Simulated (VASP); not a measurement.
# Atoms in W₃N₄

W₃N₄, cubic, space group Pm3̄m (No. 221); a = 4.197 Å. This is the relaxed structure, by r²SCAN in VASP.

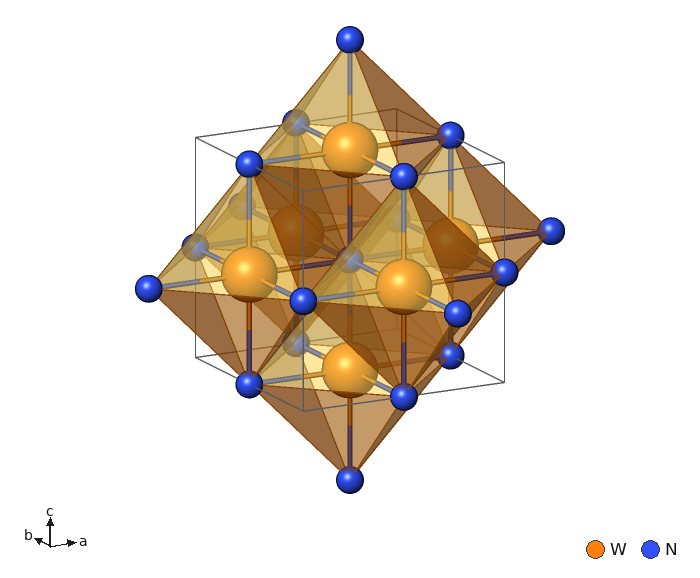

The W atoms sit inside the shaded polyhedra. The frame is the conventional cell. Atoms beyond the cell are drawn where they complete the neighbours of those inside.

Each W has six N neighbours, 2.10 Å away, at the corners of a regular octahedron. The WN₆ octahedra share edges and corners with one another. The bonds link all atoms into one three-dimensional net.

With 1 formula unit in a cell of 73.9 Å³ the density is 13.65 g/cm³.

Measured cost: 70 s on 8 MPI ranks of Intel Xeon Platinum 8488C (Sapphire Rapids), shared host (VASP, cell relaxation, r2SCAN, W3N4, 7 atoms, k-mesh 10×10×10, cutoff 520 eV).
